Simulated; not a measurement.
# Cost against accuracy in the optics of TlCl, part 2 of 2

Settings are changed, step by step, from a base run on TlCl. The cell comes from an older database entry, whose edges can differ from later determinations, mostly by under a per cent.

DFT, LDA, plane-wave PAW, default files, scalar-relativistic, independent-particle optical response without local fields.

So far. Step 6 (Scissors of 1.6 eV): ε∞ goes from 6.27 to 5.10, the least direct gap goes from 1.86 to 3.46 eV, the onset goes from 1.89 to 3.46 eV and the main peak goes from 4.94 to 6.54 eV, at about the same cost.

The database entry behind the starting cell differs from later determinations by our own check (0.1 to 0.3 % short, probably kX units), so it need not match the best structure at ambient conditions.

**7. Scissors of 2 eV**

Contents of input.yaml:

```yaml
crystal:
  lattice:
    - [3.834, 0.0, 0.0]
    - [0.0, 3.834, 0.0]
    - [0.0, 0.0, 3.834]
  atoms:
    - { symbol: Tl, position: [0.0, 0.0, 0.0] }
    - { symbol: Cl, position: [0.5, 0.5, 0.5] }
kpoints:
  mp_grid: { grid: [6, 6, 6] }
scf:
  occupations: { method: fixed }
hamiltonian:
  xc: lda
  pseudopotentials: { kind: paw }
output:
  optics:
    e_range: [0, 14]
    de: 0.05
    sigma: 0.1
    scissors: 2.0
    nscf_kmesh: { grid: [6, 6, 6] }
    bands: { spectra_wanted_up_to: 14 }
```

On the command line:

```sh
dft run input.yaml --threads 4 --pin off --max-ram 8192MiB --backend cpu --events-out ev --progress --plain --runs-dir out
```

Numbers of over 12 decimals in the logs are rounded to 6 here.

Output:

```text
[...]
Crystal: 2 atoms, lattice volume = 56.358 Å³
Basis set: ecut = 420 eV, 1141 PW (Γ)
Bands: 14, of which v1, the nominal top of the filled ones, is band 10 counted from 1 (9 counted from 0)
[...]
k-points: 20 of 216
[...]
SCF 1 converged in 8 iterations: F = -12192.388104 eV  dr2 = 2.59e-12
[...]
SCF converged after 8 iterations
Free energy (F): -12192.388104 eV
[...]
Fermi energy:    4.875179 eV
[...]
(head of the table of spectra)
# eps_inf(xx yy zz) = 4.891953 4.891953 4.891953
# eps_inf_bands = all
# eps_inf_summed_bands(xx yy zz) = 4.749813 4.749813 4.749813
# eps_inf_completed(xx yy zz) = 4.891953 4.891953 4.891953
# k_sum = mesh_cells
# eps2_relative_error = 0.0014
# eps_inf_relative_error = 0.0039
# f_sum_n_eff(xx yy zz) = 12.868286 12.868286 12.868286 of n_electrons = 20.000000
# f_sum_n_eff_momentum_only(xx yy zz) = 12.187660 12.187660 12.187660
# n_bands = 26
# n_bands_set_by = photon_energy
# valid_up_to_ev = 22.393338
# evaluated_top_ev = 39.450000
# all_electron_strengths = true
# band_completion = completed
# lanczos_steps = 8
# wanted_up_to_ev = 14.000000
# change_inside_cells = 0.0008 (estimated)
```

The job ended after 7.9 s (4 threads of Intel Xeon at 2.50GHz (Skylake/Cascade Lake), shared host; peak memory 0.49 GiB).

Read-outs, printed or worked out from the files:

```
electronic dielectric constant ε∞, mean over x, y and z (by symmetry where fewer were run) : 4.892
absorption onset, first axis (α over 10⁴ cm⁻¹, or the direct gap if that lies higher)      : 3.863 eV
main peak of Im epsilon, first axis                                                        : 6.940 eV
least direct gap on the mesh                                                               : 3.863 eV
spectra valid up to                                                                        : 22.39 eV
```

The Im ε has structure finer than the step of the table below, so its rows give means over 1 eV, whole bins alone (the curve runs from 0 to 14 eV). Peaks (eV: height): base run 5.0: 15.0, 10.2: 3.24; scissors of 2 eV 7.0: 15.0, 12.2: 3.24.

The runs together. Im ε against photon energy; means over each step:

| photon energy (eV) | base run | scissors of 2 eV |
| --- | --- | --- |
| 1 | 0 | 0 |
| 2 | 0.518 | 0 |
| 3 | 2.06 | 0 |
| 4 | 5.17 | 0.517 |
| 5 | 12.1 | 2.06 |
| 6 | 6.34 | 5.17 |
| 7 | 3.82 | 12.1 |
| 8 | 3.50 | 6.34 |
| 9 | 1.50 | 3.82 |
| 10 | 2.76 | 3.50 |
| 11 | 1.55 | 1.50 |
| 12 | 1.20 | 2.76 |
| 13 | 1.84 | 1.55 |

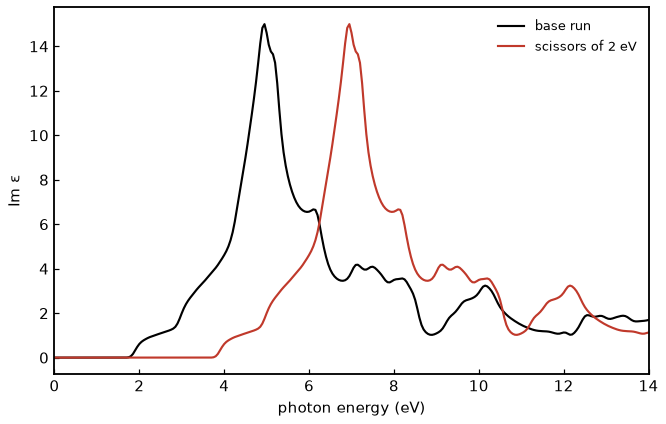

Im ε against photon energy.

ε∞ goes from 6.27 to 4.89, the least direct gap goes from 1.86 to 3.86 eV, the onset goes from 1.89 to 3.86 eV and the main peak goes from 4.94 to 6.94 eV, at about the same cost.

**8. Runs side by side**

Times are for 4 threads of Intel Xeon at 2.50GHz (Skylake/Cascade Lake), shared host. The runs compared:

```
no.                 run  least direct gap on the mesh (eV)  absorption onset, first axis (α over 10⁴ cm⁻¹, or the direct gap if that lies higher) (eV)  electronic dielectric constant ε∞, mean over x, y and z (by symmetry where fewer were run)  main peak of Im epsilon, first axis (eV)   time  memory (GiB)
  1            spectrum                              1.863                                                                                       1.891                                                                                       6.275                                     4.940  7.7 s           0.5
  2  scissors of 0.4 eV                              2.263                                                                                       2.274                                                                                       5.911                                     5.340  7.9 s          0.49
  3  scissors of 0.8 eV                              2.663                                                                                       2.663                                                                                       5.600                                     5.740  7.9 s          0.48
  4  scissors of 1.2 eV                              3.063                                                                                       3.063                                                                                       5.333                                     6.140  7.9 s          0.49
  5  scissors of 1.6 eV                              3.463                                                                                       3.463                                                                                       5.099                                     6.540  8.2 s          0.48
  6    scissors of 2 eV                              3.863                                                                                       3.863                                                                                       4.892                                     6.940  7.9 s          0.49
```

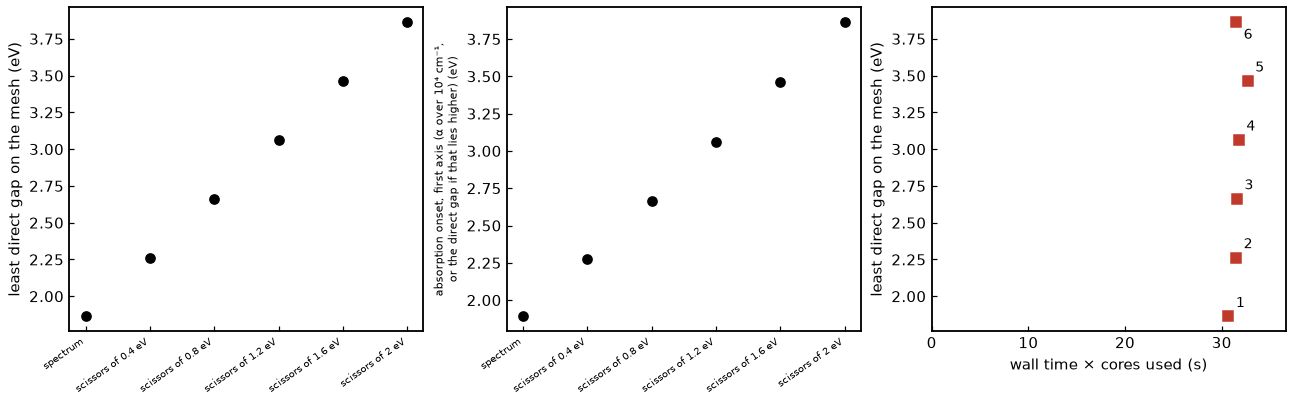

The series as plots; the last panel sets the first result against cost, with the runs numbered as in the table.

**9. What came out**

| Item | Value |
| --- | --- |
| electronic dielectric constant ε∞, mean over x, y and z (by symmetry where fewer were run) (independent particles) | 6.27 |
| absorption onset, first axis (α over 10⁴ cm⁻¹, or the direct gap if that lies higher) | 1.89 eV |
| main peak of Im epsilon, first axis | 4.94 eV |
| photocurrent from vertical transitions in a film 500 nm thick on a perfect mirror (two passes), AM1.5G, no front reflection, all carriers collected | 16.7 mA/cm² |

**Reading.** ε∞ moves most in “scissors of 2 eV” (-22 %), “scissors of 1.6 eV” (-19 %) and “scissors of 1.2 eV” (-15 %). The absorption coefficient passes 10⁴ cm⁻¹ at 1.89 eV, inside the visible range. Across the runs of step 8 the least direct gap on the mesh runs from 1.86 eV (spectrum) to 3.86 eV (scissors of 2 eV). Excitons and phonon-assisted transitions are missing, and so are local fields; LDA gaps are as a rule too small, which pulls the onset down and ε∞ up, while the missing spin-orbit coupling works the other way with such heavy atoms. In the base run ε includes the program's bounded estimate of what the bands above those summed add. Spin-orbit coupling is left out although heavy atoms are present.

[Logs are printed without paths, hosts, clocks, repeated set-up lines and the standing remarks that a program may print on its own settings, such as how far it seeks lower states.]

[Hosts, paths, dates, database ids (printed as entryN), source tags and the programs' standing remarks are cut or masked in the printed files.]
